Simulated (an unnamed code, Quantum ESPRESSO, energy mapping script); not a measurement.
# CuF2 monolayer: J from the energies of magnetic orders, part 2 of 3

How strongly do the moments of CuF2 monolayer couple under PBE+U (6.6 eV), QE, GBRV? The plan is to run several orders and fit a Heisenberg model.

PBE with U = 6.6 eV on Cu d, ortho-atomic projectors; plane waves, U on orthogonalised atomic orbitals unless named otherwise, collinear spin, no spin–orbit coupling.

So far. Step 3 (Order 1: parallel, cell A of 6 atoms): The run ends ferromagnetic.

## Step 4: Compensated +− start in cell A (6 atoms)

Level of this step: PBE with U = 6.6 eV on Cu d, ortho-atomic projectors, GBRV potentials (Quantum ESPRESSO).

This order reverses 2 of the 4 neighbours at 3.73 Å, 4 of the 4 neighbours at 5.28 Å and 0 of the 4 neighbours at 7.47 Å, counted for an average magnetic atom.

pw.in

```
&control
  calculation = 'scf'
  prefix = 'pw'
  outdir = './tmp/'
  pseudo_dir = './pseudo/'
  verbosity = 'low'
/
&system
  ibrav = 0
  nat = 6
  ntyp = 3
  ecutwfc = 45
  ecutrho = 360
  nbnd = 46
  occupations = 'smearing'
  smearing = 'fd'
  degauss = 0.00367493
  nspin = 2
  starting_magnetization(1) = 0.0526
  starting_magnetization(2) = -0.0526
/
&electrons
  conv_thr = 1.5e-08
  electron_maxstep = 120
  mixing_beta = 0.3
  mixing_mode = 'plain'
/
ATOMIC_SPECIES
  Cu1 63.5460 Cu.upf
  Cu2 63.5460 Cu.upf
  F 18.9984 F.upf
CELL_PARAMETERS angstrom
  3.73279800 0.00000000 0.00000000
  0.00000000 7.46559600 0.00000000
  0.00000000 0.00000000 15.00000000
ATOMIC_POSITIONS crystal
  Cu1 0.00000000 0.00000000 0.50000000
  Cu2 0.00000000 0.50000000 0.50000000
  F 0.50000000 0.00000000 0.50000000
  F 0.50000000 0.50000000 0.50000000
  F 0.00000000 0.25000000 0.50000000
  F 0.00000000 0.75000000 0.50000000
K_POINTS automatic
  7 4 1 0 0 0
HUBBARD {ortho-atomic}
U Cu1-3d 6.6
U Cu2-3d 6.6
```

Command:

```console
> OMP_NUM_THREADS=1 mpirun -n 8 pw.x -nk 4 -in pw.in > pw.out
```

The program printed:

```text
[banner, memory and clock lines left out]
Program PWSCF v.7.5 starts
[...]
unit-cell volume          =    2820.8944 (a.u.)^3
     number of atoms/cell      =            6
[...]
number of electrons       =        66.00
     number of Kohn-Sham states=           46
     kinetic-energy cutoff     =      45.0000  Ry
     charge density cutoff     =     360.0000  Ry
     scf convergence threshold =      1.5E-08
[...]
Exchange-correlation=  SLA  PW   PBX  PBC
[...]
Hubbard projectors: ortho-atomic
     Hubbard parameters of DFT+U (Dudarev formulation) in eV:
[...]
atomic species   magnetization
[...]
8 Sym. Ops., with inversion, found
[...]
number of k points=    12  Fermi-Dirac smearing, width (Ry)=  0.0037
[...]
Number of occupied Hubbard levels =   16.0000
     Atomic wfc used for Hubbard projectors are orthogonalized
[...]
iteration #  1     ecut=    45.00 Ry     beta= 0.30
[...]
Number of occupied Hubbard levels =   17.9313
[...]
total energy              =   -1001.67399628 Ry
     estimated scf accuracy    <       0.77536922 Ry
     total magnetization       =    -0.00 Bohr mag/cell
     absolute magnetization    =     2.10 Bohr mag/cell
     iteration #  2     ecut=    45.00 Ry     beta= 0.30
[...]
total energy              =   -1001.84809415 Ry
     estimated scf accuracy    <       0.07137989 Ry
     total magnetization       =     0.00 Bohr mag/cell
     absolute magnetization    =     1.92 Bohr mag/cell
     iteration #  3     ecut=    45.00 Ry     beta= 0.30
[...]
total energy              =   -1001.85417518 Ry
     estimated scf accuracy    <       0.03676149 Ry
     total magnetization       =     0.00 Bohr mag/cell
     absolute magnetization    =     1.93 Bohr mag/cell
[...]
total energy              =   -1001.85751906 Ry
[...]
iteration # 14     ecut=    45.00 Ry     beta= 0.30
[...]
total energy              =   -1001.85751911 Ry
     estimated scf accuracy    <       0.00000004 Ry
     total magnetization       =    -0.00 Bohr mag/cell
     absolute magnetization    =     1.98 Bohr mag/cell
     iteration # 15     ecut=    45.00 Ry     beta= 0.30
[...]
Magnetic moment per site  (integrated on atomic sphere of radius R)
     atom   1 (R=0.206)  charge= 16.1516  magn=  0.8083
     atom   2 (R=0.206)  charge= 16.1516  magn= -0.8083
[...]
SPIN  1
     eigenvalues:
[...]
eigenvectors (columns):
[...]
occupation matrix ns (before diag.):
[...]
SPIN  2
     eigenvalues:
[...]
eigenvectors (columns):
[...]
occupation matrix ns (before diag.):
[...]
-0.000  0.000  0.000  0.992 -0.000
       0.000  0.000  0.000 -0.000  0.996
     Number of occupied Hubbard levels =   18.2071
 ------ SPIN UP ------------
          k = 0.0000 0.0000 0.0000 ( 14385 PWs)   bands (ev):
  -117.0098-115.7581 -74.8540 -74.8135 -73.4546 -73.3143 -73.2984 -72.9147
   -26.5826 -26.2430 -26.0297 -25.8335 -11.9036 -10.5206 -10.0969  -9.7033
    -9.6761  -9.3976  -9.2171  -9.1014  -9.0733  -8.9576  -8.7283  -8.7073
    -7.7707  -7.6034  -7.1876  -7.0419  -6.6296  -6.3725  -6.3682  -6.2247
[...]
3.3514   3.5915   4.1402   4.2991   4.5619   5.3220
          k = 0.0000 0.1250 0.0000 ( 14414 PWs)   bands (ev):
  -117.0098-115.7582 -74.8540 -74.8135 -73.4546 -73.3144 -73.2984 -72.9147
[...]
3.3085   3.5377   4.2074   4.4412   5.3272   5.3465
          k = 0.0000-0.2500 0.0000 ( 14430 PWs)   bands (ev):
  -117.0098-115.7582 -74.8540 -74.8135 -73.4546 -73.3144 -73.2984 -72.9147
[...]
3.6943   3.6963   4.0491   4.0870   6.1362   6.1567
          k = 0.1429 0.0000 0.0000 ( 14379 PWs)   bands (ev):
[...]
k = 0.1429-0.2500 0.0000 ( 14408 PWs)   bands (ev):
[...]
k = 0.2857-0.2500 0.0000 ( 14406 PWs)   bands (ev):
[...]
------ SPIN DOWN ----------
[...]
k = 0.2857-0.2500 0.0000 ( 14406 PWs)   bands (ev):
[...]
k = 0.4286 0.0000 0.0000 ( 14343 PWs)   bands (ev):
[...]
k = 0.4286 0.1250 0.0000 ( 14347 PWs)   bands (ev):
  -117.0097-115.7581 -74.8540 -74.8141 -73.4546 -73.3143 -73.2991 -72.9146
[...]
4.3730   5.0247   5.3318   5.3426   5.3548   5.5209
          k = 0.4286-0.2500 0.0000 ( 14326 PWs)   bands (ev):
  -117.0097-115.7581 -74.8540 -74.8141 -73.4546 -73.3143 -73.2991 -72.9146
[...]
-6.8868  -6.7312  -6.6771  -6.6272  -6.3392  -6.1217  -5.9953  -5.9501
    -5.3898  -1.2762   2.6514   2.7511   2.9248   2.9409   4.1974   4.2183
     4.7427   4.7429   4.7555   4.7696   5.7936   5.7968
     the Fermi energy is    -3.8365 ev
!    total energy              =   -1001.85751909 Ry
     estimated scf accuracy    <          3.4E-10 Ry
     smearing contrib. (-TS)   =      -0.00000000 Ry
     internal energy E=F+TS    =   -1001.85751909 Ry
     The total energy is F=E-TS. E is the sum of the following terms:
     one-electron contribution =   -2935.75504735 Ry
     hartree contribution      =    1474.22198647 Ry
     xc contribution           =    -114.96474310 Ry
     ewald contribution        =     574.52304787 Ry
     Hubbard energy            =       0.11723702 Ry
     total magnetization       =    -0.00 Bohr mag/cell
     absolute magnetization    =     1.98 Bohr mag/cell
     convergence has been achieved in  15 iterations
```

Spin moment in the sphere by atom:

```csv
atom,spin moment in the sphere (μB)
Cu1,0.808
Cu2,-0.808
F3,0.064
F4,-0.064
F5,0.000
F6,0.000
```

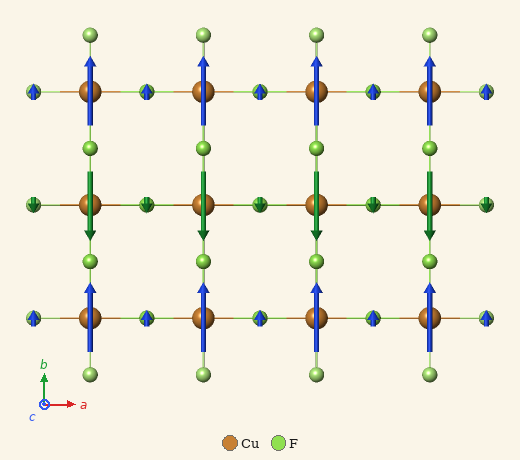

Spin moment in the sphere as arrows, the longest 0.808 μB. Up and down stand for the sign. Arrows give size and sign along the axis of quantisation, drawn up and down the page. Each arrow also spans its atom, so small moments look longer than they are. The two directions have two colours. 3×1×1 cells are drawn. Some periodic images of atoms are drawn too.

The run ends antiferromagnetic, 50.34 meV a magnetic atom below the parallel order of its cell.

## Step 5: Run 3 (parallel; cell B, 6 atoms)

The parallel order again, as the reference for this cell.

This run holds the same structure in another cell (a 3.733 → 5.279 Å, γ 90.0 → 45.0°).

pw.in

```
&control
  calculation = 'scf'
  prefix = 'pw'
  outdir = './tmp/'
  pseudo_dir = './pseudo/'
  verbosity = 'low'
/
&system
  ibrav = 0
  nat = 6
  ntyp = 2
  ecutwfc = 45
  ecutrho = 360
  nbnd = 47
  occupations = 'smearing'
  smearing = 'fd'
  degauss = 0.00367493
  nspin = 2
  starting_magnetization(1) = 0.0526
/
&electrons
  conv_thr = 1.5e-08
  electron_maxstep = 120
  mixing_beta = 0.3
  mixing_mode = 'plain'
/
ATOMIC_SPECIES
  Cu 63.5460 Cu.upf
  F 18.9984 F.upf
CELL_PARAMETERS angstrom
  3.73279800 3.73279800 0.00000000
  0.00000000 7.46559600 0.00000000
  0.00000000 0.00000000 15.00000000
ATOMIC_POSITIONS crystal
  Cu 0.00000000 0.00000000 0.50000000
  Cu 0.00000000 0.50000000 0.50000000
  F 0.50000000 0.75000000 0.50000000
  F 0.50000000 0.25000000 0.50000000
  F 0.00000000 0.25000000 0.50000000
  F 0.00000000 0.75000000 0.50000000
K_POINTS automatic
  7 7 1 0 0 0
HUBBARD {ortho-atomic}
U Cu-3d 6.6
```

Command:

```console
> OMP_NUM_THREADS=1 mpirun -n 8 pw.x -nk 8 -in pw.in > pw.out
```

The program printed:

```text
[banner, memory and clock lines left out]
Program PWSCF v.7.5 starts
[...]
unit-cell volume          =    2820.8944 (a.u.)^3
     number of atoms/cell      =            6
[...]
number of electrons       =        66.00
     number of Kohn-Sham states=           47
     kinetic-energy cutoff     =      45.0000  Ry
     charge density cutoff     =     360.0000  Ry
[...]
The total energy is F=E-TS. E is the sum of the following terms:
     one-electron contribution =   -2935.57765452 Ry
     hartree contribution      =    1474.06346432 Ry
     xc contribution           =    -114.96784949 Ry
     ewald contribution        =     574.52304787 Ry
     Hubbard energy            =       0.10886913 Ry
     total magnetization       =     2.00 Bohr mag/cell
     absolute magnetization    =     2.11 Bohr mag/cell
     convergence has been achieved in  12 iterations
[key lines of the parts left out:]
!    total energy              =   -1001.85012270 Ry
the Fermi energy is    -3.6403 ev
```

The run ends ferromagnetic. For each magnetic atom its energy differs from the parallel run of the first cell by -0.02 meV, an error that one common reference would have brought in.

## Step 6: Order 4: compensated +−, cell B of 6 atoms

This order reverses 4 of the 4 neighbours at 3.73 Å, 0 of the 4 neighbours at 5.28 Å and 0 of the 4 neighbours at 7.47 Å, counted for an average magnetic atom.

Changes to pw.in since step 5:

```diff
@@ -10,6 +10,6 @@
   nat = 6
-  ntyp = 2
+  ntyp = 3
   ecutwfc = 45
   ecutrho = 360
-  nbnd = 47
+  nbnd = 46
   occupations = 'smearing'
@@ -19,2 +19,3 @@
   starting_magnetization(1) = 0.0526
+  starting_magnetization(2) = -0.0526
 /
@@ -27,3 +28,4 @@
 ATOMIC_SPECIES
-  Cu 63.5460 Cu.upf
+  Cu1 63.5460 Cu.upf
+  Cu2 63.5460 Cu.upf
   F 18.9984 F.upf
@@ -34,4 +36,4 @@
 ATOMIC_POSITIONS crystal
-  Cu 0.00000000 0.00000000 0.50000000
-  Cu 0.00000000 0.50000000 0.50000000
+  Cu1 0.00000000 0.00000000 0.50000000
+  Cu2 0.00000000 0.50000000 0.50000000
   F 0.50000000 0.75000000 0.50000000
@@ -43,2 +45,3 @@
 HUBBARD {ortho-atomic}
-U Cu-3d 6.6
+U Cu1-3d 6.6
+U Cu2-3d 6.6
```

The program printed:

```text
[banner, memory and clock lines left out]
Program PWSCF v.7.5 starts
[...]
unit-cell volume          =    2820.8944 (a.u.)^3
     number of atoms/cell      =            6
[...]
number of electrons       =        66.00
     number of Kohn-Sham states=           46
     kinetic-energy cutoff     =      45.0000  Ry
     charge density cutoff     =     360.0000  Ry
[...]
The total energy is F=E-TS. E is the sum of the following terms:
     one-electron contribution =   -2935.92072138 Ry
     hartree contribution      =    1474.37465537 Ry
     xc contribution           =    -114.96466142 Ry
     ewald contribution        =     574.52304787 Ry
     Hubbard energy            =       0.12400364 Ry
     total magnetization       =    -0.00 Bohr mag/cell
     absolute magnetization    =     1.89 Bohr mag/cell
     convergence has been achieved in  13 iterations
[key lines of the parts left out:]
!    total energy              =   -1001.86367593 Ry
the Fermi energy is    -3.7169 ev
```

The run ends antiferromagnetic, 92.20 meV a magnetic atom below the parallel order of its cell.

## Step 7: Run 5 (parallel; cell C, 9 atoms)

The parallel order again, as the reference for this cell.

pw.in

```
&control
  calculation = 'scf'
  prefix = 'pw'
  outdir = './tmp/'
  pseudo_dir = './pseudo/'
  verbosity = 'low'
/
&system
  ibrav = 0
  nat = 9
  ntyp = 2
  ecutwfc = 45
  ecutrho = 360
  nbnd = 68
  occupations = 'smearing'
  smearing = 'fd'
  degauss = 0.00367493
  nspin = 2
  starting_magnetization(1) = 0.0526
/
&electrons
  conv_thr = 2.2e-08
  electron_maxstep = 120
  mixing_beta = 0.3
  mixing_mode = 'plain'
/
ATOMIC_SPECIES
  Cu 63.5460 Cu.upf
  F 18.9984 F.upf
CELL_PARAMETERS angstrom
  3.73279800 3.73279800 0.00000000
  0.00000000 11.19839400 0.00000000
  0.00000000 0.00000000 15.00000000
ATOMIC_POSITIONS crystal
  Cu 0.00000000 0.00000000 0.50000000
  Cu 0.00000000 0.33333333 0.50000000
  Cu 0.00000000 0.66666667 0.50000000
  F 0.50000000 0.83333333 0.50000000
  F 0.50000000 0.16666667 0.50000000
  F 0.50000000 0.50000000 0.50000000
  F 0.00000000 0.16666667 0.50000000
  F 0.00000000 0.50000000 0.50000000
  F 0.00000000 0.83333333 0.50000000
K_POINTS automatic
  9 3 1 0 0 0
HUBBARD {ortho-atomic}
U Cu-3d 6.6
```

Command:

```console
> OMP_NUM_THREADS=1 mpirun -n 8 pw.x -nk 4 -in pw.in > pw.out
```

The program printed:

```text
[banner, memory and clock lines left out]
Program PWSCF v.7.5 starts
[...]
unit-cell volume          =    4231.3416 (a.u.)^3
     number of atoms/cell      =            9
[...]
number of electrons       =        99.00
     number of Kohn-Sham states=           68
     kinetic-energy cutoff     =      45.0000  Ry
     charge density cutoff     =     360.0000  Ry
[...]
The total energy is F=E-TS. E is the sum of the following terms:
     one-electron contribution =   -4403.36490091 Ry
     hartree contribution      =    2211.09346587 Ry
     xc contribution           =    -172.45162351 Ry
     ewald contribution        =     861.78457181 Ry
     Hubbard energy            =       0.16330423 Ry
     total magnetization       =     3.00 Bohr mag/cell
     absolute magnetization    =     3.16 Bohr mag/cell
     convergence has been achieved in  12 iterations
[key lines of the parts left out:]
!    total energy              =   -1502.77518252 Ry
the Fermi energy is    -3.6576 ev
```

The run ends ferromagnetic. For each magnetic atom its energy differs from the parallel run of the first cell by -0.02 meV, an error that one common reference would have brought in.

## Step 8: Uncompensated ++− start in cell C (9 atoms)

This order reverses 2.67 of the 4 neighbours at 3.73 Å, 1.33 of the 4 neighbours at 5.28 Å and 2.67 of the 4 neighbours at 7.47 Å, counted for an average magnetic atom.

Changes to pw.in since step 7:

```diff
@@ -10,6 +10,6 @@
   nat = 9
-  ntyp = 2
+  ntyp = 3
   ecutwfc = 45
   ecutrho = 360
-  nbnd = 68
+  nbnd = 67
   occupations = 'smearing'
@@ -19,2 +19,3 @@
   starting_magnetization(1) = 0.0526
+  starting_magnetization(2) = -0.0526
 /
@@ -27,3 +28,4 @@
 ATOMIC_SPECIES
-  Cu 63.5460 Cu.upf
+  Cu1 63.5460 Cu.upf
+  Cu2 63.5460 Cu.upf
   F 18.9984 F.upf
@@ -34,5 +36,5 @@
 ATOMIC_POSITIONS crystal
-  Cu 0.00000000 0.00000000 0.50000000
-  Cu 0.00000000 0.33333333 0.50000000
-  Cu 0.00000000 0.66666667 0.50000000
+  Cu1 0.00000000 0.00000000 0.50000000
+  Cu1 0.00000000 0.33333333 0.50000000
+  Cu2 0.00000000 0.66666667 0.50000000
   F 0.50000000 0.83333333 0.50000000
@@ -46,2 +48,3 @@
 HUBBARD {ortho-atomic}
-U Cu-3d 6.6
+U Cu1-3d 6.6
+U Cu2-3d 6.6
```

The program printed:

```text
[banner, memory and clock lines left out]
Program PWSCF v.7.5 starts
[...]
unit-cell volume          =    4231.3416 (a.u.)^3
     number of atoms/cell      =            9
[...]
number of electrons       =        99.00
     number of Kohn-Sham states=           67
     kinetic-energy cutoff     =      45.0000  Ry
     charge density cutoff     =     360.0000  Ry
[...]
The total energy is F=E-TS. E is the sum of the following terms:
     one-electron contribution =   -4403.73112700 Ry
     hartree contribution      =    2211.42439762 Ry
     xc contribution           =    -172.44725126 Ry
     ewald contribution        =     861.78457181 Ry
     Hubbard energy            =       0.17993371 Ry
     total magnetization       =     1.00 Bohr mag/cell
     absolute magnetization    =     2.93 Bohr mag/cell
     convergence has been achieved in  14 iterations
[key lines of the parts left out:]
!    total energy              =   -1502.78947513 Ry
the Fermi energy is    -3.9692 ev
```

The run ends ferrimagnetic, 64.82 meV a magnetic atom below the parallel order of its cell.

[end of part 2 of 3]

[Logs and program files are shortened in this print: banners, set-up blocks, solver, clock and traceback lines can be left out without a mark of their own.]

[Logs are printed without paths, hosts, clocks, repeated set-up lines and the standing remarks that a program may print on its own settings, such as how far it seeks lower states.]

[Hosts, paths, dates, database ids (printed as entryN), source tags and the programs' standing remarks are cut or masked in the printed files.]

[Where a cell is said to come from a database of computed structures, the database is the Materials Project.]
